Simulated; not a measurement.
Geometry relaxation of GaN

The run: geometry relaxation of GaN (2 atoms in the cell). Method and program: DFT, PBE, plane-wave PAW, default files, scalar-relativistic, frozen cores, no spin polarisation.

It belongs to a series of runs on one base structure; here: z stretched by -2 %, ions relaxed. Figures and captions count atoms from 1; the log counts them from 0 in places.

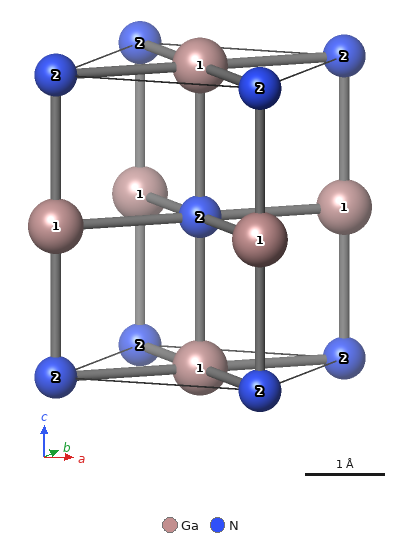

Fig. 1: The structure as given in the input (ball-and-stick view of the cell 2 times as large as that of the calculation, set on its symmetry axes, seen slightly off an axis; atoms are numbered from 1 in the order of the input).

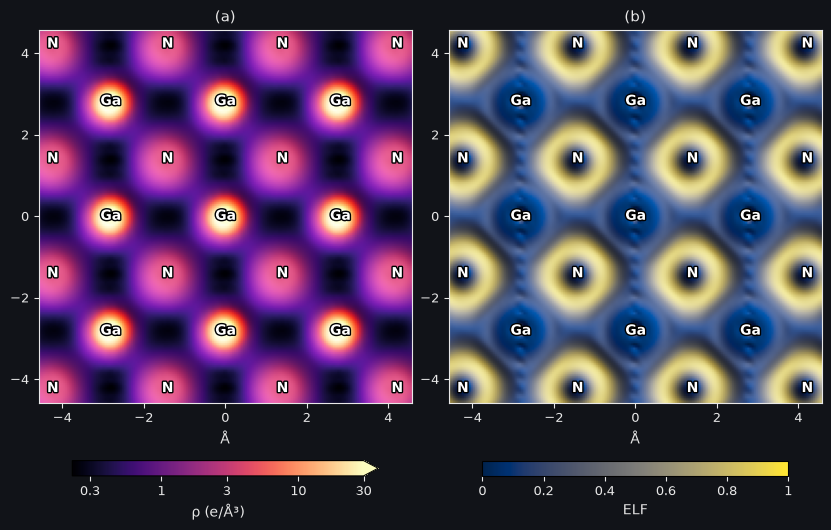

Fig. 2: (a) valence pseudo-density; (b) ELF on the (001) plane of the conventional cell. Atoms in the plane: Ga and N. Away from the nuclei the density in this plane falls to 0.22 e/Å³ at its lowest. In a PAW calculation such maps are meaningful between the atoms, not at the nuclei.

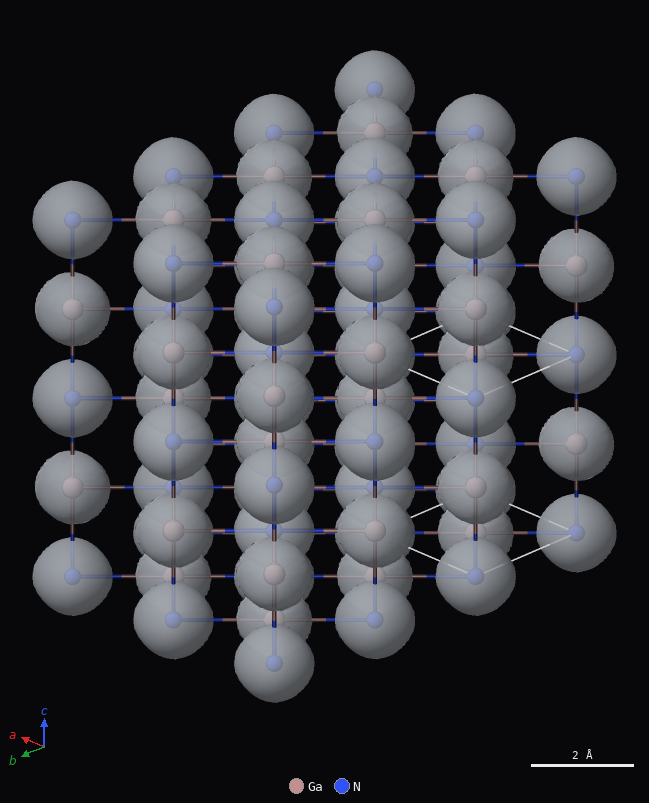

Fig. 3: Isosurface of the valence charge density (pseudo) at 1 e/Å³ (grey), seen at an oblique angle. Sticks mark near contacts. The outline is the cell set on symmetry axes. At this value the density breaks into separate islands; it holds about 70 % of the electrons treated as valence (semicore included). It is pinched off along the Ga–N (1.95 Å) contacts. On the grid the lowest density along these lines, outside the cores, is 0.7 e/Å³ (Ga–N, 1.95 Å).

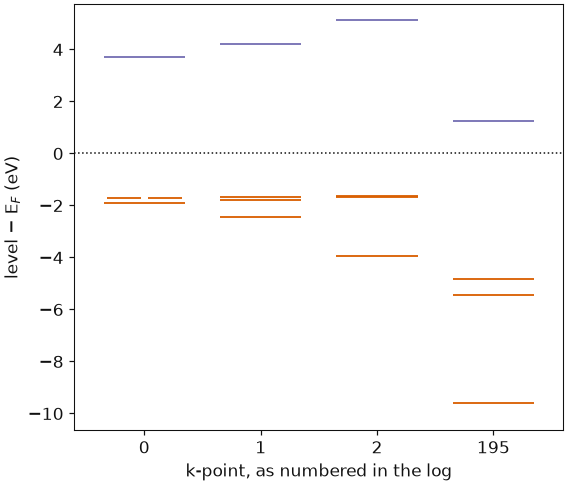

Fig. 4: Kohn–Sham levels near the Fermi level (dotted) at the few k-points that the log prints; levels within 0.02 eV of each other stand side by side. Among these points the highest filled and lowest empty levels are 2.87 eV apart; the gap on the full mesh, 1.89 eV, has an edge at a point that isn't printed.

The input that produced these results follows, with the program's output.

**Input**
```yaml
crystal:
  lattice:
    - [0.0, 1.9925, 1.95265]
    - [1.9925, 0.0, 1.95265]
    - [1.9925, 1.9925, 0.0]
  atoms:
    - { symbol: Ga, position: [0.5, 0.5, 0.5] }
    - { symbol: "N", position: [0.0, 0.0, 0.0] }
kpoints:
  mp_grid: { grid: [13, 13, 13] }
scf:
  occupations: { method: fermi_dirac, width: 0.02 }
hamiltonian:
  xc: pbe
  pseudopotentials: { kind: paw, frozen_core: stored }
output:
  forces: true
  stress: true
  populations: true
  efg: { quadrupole_moments_barn: { Ga: 0.107, "N": 0.02044 } }
  write_density: true
  write_potential: true
  elf: true
  volumetric_format: npy
relax:
  f_tol: 0.02
  max_steps: 60
```

Run as:
```bash
dft run input.yaml --threads 1 --pin off --max-ram 3072MiB --backend cpu --events-out ev --progress --plain --runs-dir out
```

**Output**
```
Warning: output.stress: scf.convergence.dr2_threshold = 1e-7 eV (the SCF's general default) is looser than the 2e-10 eV advised for a printed stress (1e-10 eV for each atom of the cell: 2). What an SCF threshold leaves in a stress goes as its square root, and in the free energy as the threshold itself, and one threshold admits the most on a small cell: of the crystals measured, under no hybrid functional and no lock of the moments, on runs that ended without the residual-converged pass, on stresses that held no estimate of that error, the worst erred by over 100 MPa in a component at 1e-7 eV an atom and by under 5 at 1e-10. Every solve of this run answers to scf.convergence.dr2_threshold, and the tensor of one is reported: a single SCF on the reported geometry and on this run's grids (its basis.xc_grid and basis.ecutrho_ratio typed), with scf.convergence.dr2_threshold at 2e-10 eV or tighter, prints it and tightens no other solve. Else set scf.convergence.dr2_threshold to 2e-10 eV or tighter. The threshold is an SCF's pass mark: one that does not reach it within its budget of iterations ends unconverged, or closes short of it on a stop that the run arms, and scf.convergence.dr2_threshold's page says what that costs each kind of run
Engine: dft, x86_64-unknown-linux-gnu
Pseudopotentials: kind: paw
Pseudopotential: Ga, paw, valence charge 13, recommended cutoff 420 eV (normal), Ga.paw
Pseudopotential: N, paw, valence charge 5, recommended cutoff 420 eV (normal), N.paw
Functional definition: PBE
  parameter kappa = 0.804
  parameter beta = 0.06672455060314922
  exchange = pbe_x(kappa = kappa, mu = beta*pi^2/3)
  correlation = pbe_c(beta = beta)
Crystal: 2 atoms, lattice volume = 15.504 Å³
Basis set: ecut = 420 eV, 323 PW (Γ), exchange–correlation on 40×40×40 points (8 copies of the dense FFT grid, shifted against one another)
Bands: 13, of which v1, the nominal top of the filled ones, is band 9 counted from 1 (8 counted from 0)
Symmetry: 16 space group operations
Space group: I4/mmm (ITA 139), of the structure as read, at distance tolerance 2.5e-5 Å
k-points: 196 of 2197
Non-local potential: Ga, projectors of the file, l = 0: 2, l = 1: 2, l = 2: 3, l = 3: 1
Non-local potential: N, projectors of the file, l = 0: 2, l = 1: 2, l = 2: 1
PAW form: soft (Blöchl's): semilocal exchange-correlation on the pseudo side does not see the compensation charge
PAW one-centre angular grid: Ga, 590 points (default); XC on 64 Gauss nodes
PAW one-centre angular grid: N, 110 points (default); XC on 64 Gauss nodes
Initial density: superposition of atomic densities (neutral atoms: chi_scale 0, normalization atom), corrected by the library's trained network
Initial wavefunctions: pseudopotential atomic-orbital guess
Functional: x = pbe(κ = 0.804, μ = 0.2195149727645171), c = pbe(β = 0.06672455060314922)
SCF iter   1: F=—  HF=-4166.163740 eV  |F-HF|=—  |Δ(HF+E_count)|=         —  Δρ=3.55e-3  dr2=1.37e-3  ethr=1.77e-3  ⟨swp⟩=4.7  Hψ=13203  notcnv=0
preconditioner: auto → none  [insulator: Δε(μ)=1.863 eV  Ē_g=21.263 eV  σ=0.020 eV  W_gap=1.00  n_scr=8 (ndim 8)  ℏωp=40.0 eV  f_vac=0.000  D(μ)=0.00/eV (n_scr^D=0)  ε∞_Penn≈4.5]
SCF iter   2: F=—  HF=-4166.163329 eV  |F-HF|=—  |Δ(HF+E_count)|=   4.11e-4  Δρ=1.17e-3  dr2=6.87e-5  ethr=7.59e-6  ⟨swp⟩=2.7  Hψ=6568  notcnv=0
SCF iter   3: F=—  HF=-4166.163360 eV  |F-HF|=—  |Δ(HF+E_count)|=   3.06e-5  Δρ=5.45e-4  dr2=1.47e-5  ethr=3.82e-7  ⟨swp⟩=2.2  Hψ=4293  notcnv=0
SCF iter   4: F=—  HF=-4166.163375 eV  |F-HF|=—  |Δ(HF+E_count)|=   1.49e-5  Δρ=7.55e-5  dr2=6.42e-7  ethr=8.17e-8  ⟨swp⟩=3.0  Hψ=4602  notcnv=0
iter 5 did not close the SCF: its close was put off for the readings that it lacked (scf_convergence_deferred on its scf_iter line)
SCF iter   5: F=-4166.163374 eV  HF=-4166.163374 eV  |F-HF|=6.76e-9  |Δ(HF+E_count)|=   2.62e-7  Δρ=2.69e-5  dr2=5.42e-8  ethr=3.57e-9  ⟨swp⟩=2.0  Hψ=4156  notcnv=0
SCF iter   6: F=-4166.163374 eV  HF=-4166.163374 eV  |F-HF|=3.24e-10  |Δ(HF+E_count)|=   1.48e-8  Δρ=4.39e-6  dr2=1.81e-9  ethr=3.01e-10  ⟨swp⟩=4.9  Hψ=14033  notcnv=0
SCF 1 converged in 6 iterations: F = -4166.163374 eV  dr2 = 1.81e-9
  greatest PAW one-centre occupation: 0.998 electrons in one spin orbital (limit 2), on the Ga atom at site 0 (counted from 0), in its partial waves of l = 2
relax step   1: F+E_penalty+E_count = -4166.16337430 eV  Δ(F+E_penalty+E_count) = +0.000e0 eV  max|allowed force component| = 7.100e-30 eV/Å  Δτ_max = 0.0000 Å  (6 SCF iters, accepted)
NSCF: frozen V_eff on 196 k-points
the band table was solved once a step of the walk had ended and its energy, with any forces and stress, was formed, with the checks that follow a solve (13657 applications of the Hamiltonian). They found nothing against the state; the energy, forces and stress were not computed again (output.eigenvalues in the input reference)
SCF converged after 6 iterations
Free energy (F): -4166.163374 eV
Harris-Foulkes:  -4166.163374 eV  (|F-HF|=3.24e-10)
Internal energy: -4166.163374 eV  (E = F + TS)
E sigma→0 (E₀):  -4166.163374 eV
Fermi energy:    18.012997 eV
--- Per-component energies (eV) ---
  E_band       = 109.947915
  E_kinetic    = 258.723510
  E_local      = -1498.707593  (includes V_loc(G=0)·N_el)
  E_nonlocal   = 479.044398
  E_hartree    = 726.677326
  E_xc         = -132.092478
  E_vxc        = -138.791611  (∫ρ·V_xc dr)
  E_paw        = -2124.436885  (= ΣΔE_a)
  E_vpaw       = -443.673848  (= ΣTr[D̂ρ^β])
  E_aug_tail   = 0.000086  (compensation charges beyond the density's cutoff)
  E_ewald      = -1875.371739
  E_smearing   = -0.000000  (= −TS)
  E_closure    = 0.000000  (closes the sum)
  Σ components = -4166.163374   (vs F -4166.163374, Δ=0.00e0)
--- Forces (eV/Å), atoms counted from 1 ---
  atom   1  Ga     0.00000000     0.00000000     0.00000000
  atom   2  N     -0.00000000     0.00000000     0.00000000
  max |Σ_I F_I| component: 1.10e-29 eV/Å
--- Stress (GPa, compression-positive) ---
       75.742852       0.000000       0.000000
        0.000000      75.742852       0.000000
        0.000000       0.000000      87.515408
  P = ⅓ Tr σ = 79.6670 GPa (796.670 kbar)
--- PAW observables at the nuclei: V_zz in 10²¹ V/m², potentials from the cell's mean, atoms counted from 1 ---
  atom   1  Ga V_zz =    -2.162897   η = 0.0000   by run symmetry: allowed   C_q = -5.5960 MHz
            electrostatic potential = -4142.346588 V   contact ρ = none
  atom   2  N  V_zz =    +0.078587   η = 0.0000   by run symmetry: allowed   C_q = +0.0388 MHz
            electrostatic potential = -526.617275 V   contact ρ = none
--- Band table (eV; the first three rows and the last of 196) ---
  k-point 0: bands = ["-2.4557", "2.8933", "2.8933", "2.9186", "3.0407", "3.0763", "16.1092", "16.2986", "16.2986", "21.7383", "32.7514", "32.7514", "32.9078"]
  k-point 1: bands = ["-2.3160", "2.8869", "2.9033", "2.9243", "3.0258", "3.0571", "15.5642", "16.2233", "16.3210", "22.2284", "30.8798", "32.5579", "32.7697"]
  k-point 2: bands = ["-1.9037", "2.8568", "2.8904", "2.9154", "3.0262", "3.0402", "14.0709", "16.3195", "16.3853", "23.1480", "29.0727", "31.4885", "31.9709"]
  k-point 195: bands = ["0.1524", "2.5833", "3.2080", "3.3438", "3.3726", "6.6112", "8.4144", "12.5869", "13.1818", "19.2505", "25.1200", "31.0643", "33.8342"]
--- Relaxed structure (1 steps of the walk, 1 accepted, 0 SCFs on fresh bases) ---
  F+E_penalty+E_count = -4166.16337430 eV   max|allowed force component| = 7.100e-30 eV/Å
  atoms:
    - { symbol: Ga, position: [0.5, 0.5, 0.5] }
    - { symbol: N, position: [0.0, 0.0, 0.0] }
--- Löwdin populations: 2 sites ---
  site symbol       q [e]
     0     Ga     12.1208
     1      N      5.8285
  spilling = 0.002814 (of n_electrons = 18.000000)
```

**File populations.tsv**
```
# site	symbol	l	j	q
# orbitals = lowdin
# n_electrons = 18.000000
# spilling = 0.002814
0	Ga	0_4S	-	0.690858
0	Ga	1_4P	-	1.447145
0	Ga	2_3D	-	9.982791
1	N	0_2S	-	1.393310
1	N	1_2P	-	4.435236
```

**File rho_z.tsv**
```
# z_ang	rho[e/angstrom^3]
# format = dft-planar-average/11
# lattice	0.000000000	1.992500000	1.952650000
# lattice	1.992500000	0.000000000	1.952650000
# lattice	1.992500000	1.992500000	0.000000000
# sites	2
# site	31	1.992500000	1.992500000	1.952650000
# site	7	0.000000000	0.000000000	0.000000000
0.000000	8.943747e-1
0.140891	8.793016e-1
0.281782	8.332473e-1
0.422673	7.631509e-1
0.563564	6.952423e-1
0.704455	6.783556e-1
0.845346	7.892580e-1
0.986237	1.125309e0
1.127128	1.716253e0
1.268019	2.358739e0
1.408910	2.647336e0
1.549801	2.358739e0
1.690692	1.716253e0
1.831583	1.125309e0
1.972474	7.892580e-1
2.113365	6.783556e-1
2.254256	6.952423e-1
2.395147	7.631509e-1
2.536038	8.332473e-1
2.676929	8.793016e-1
```

**File v_z.tsv**
```
# z_ang	v_es[eV]	v_tot[eV]
# format = dft-planar-average/11
# xc	pbe
# density_cutoff_ev	1680
# datasets	Ga=:simpson_from_first_knot:soft	N=:simpson_from_first_knot:soft
# lattice	0.000000000	1.992500000	1.952650000
# lattice	1.992500000	0.000000000	1.952650000
# lattice	1.992500000	1.992500000	0.000000000
# sites	2
# site	31	1.992500000	1.992500000	1.952650000
# site	7	0.000000000	0.000000000	0.000000000
0.000000	6.502952e0	-7.056847e0
0.140891	6.724736e0	-6.810603e0
0.281782	7.223847e0	-6.235479e0
0.422673	7.767213e0	-5.566351e0
0.563564	8.265810e0	-4.925300e0
0.704455	8.628325e0	-4.456056e0
0.845346	8.674922e0	-4.354601e0
0.986237	8.309527e0	-4.698890e0
1.127128	7.825085e0	-5.182746e0
1.268019	7.522979e0	-5.494110e0
1.408910	7.418723e0	-5.603478e0
1.549801	7.522979e0	-5.494110e0
1.690692	7.825085e0	-5.182746e0
1.831583	8.309527e0	-4.698890e0
1.972474	8.674922e0	-4.354601e0
2.113365	8.628325e0	-4.456056e0
2.254256	8.265810e0	-4.925300e0
2.395147	7.767213e0	-5.566351e0
2.536038	7.223847e0	-6.235479e0
2.676929	6.724736e0	-6.810603e0
```

**Key numbers**

| quantity | value |
| --- | --- |
| outcome | converged |
| space group (tolerance 0.01 Å) | I4/mmm (139) |
| electrons treated | 18 |
| free energy | −4166.1634 eV |
| Fermi energy | 18.013 eV |
| gap on the k-point mesh | 1.89 eV |
| pressure | 79.67 GPa |
| final volume | 15.50 Å³ |
| field gradient V_zz (10²¹ V/m²) | Ga −2.16, N 0.0786 |
| largest force (length of the vector), held atoms and coordinates included | under 0.001 eV/Å |
| hardware | 1 thread of Intel Xeon @ 2.50GHz (Skylake/Cascade Lake), 189 GiB of memory available, shared host |
| wall time | 11 s |
| peak memory | 0.37 GiB |

**Notes**

The input already met the tolerances, so nothing moved. The source structure is a doubtful database entry. Warnings of the run: the SCF threshold is looser than advised for the printed stress. The cell is under a pressure of 80 GPa at this level, so it is not at its equilibrium volume.

**Remarks**

The source structure is a doubtful database entry. Warnings of the run: the SCF threshold is looser than advised for the printed stress. The cell is under a pressure of 80 GPa at this level, so it is not at its equilibrium volume.
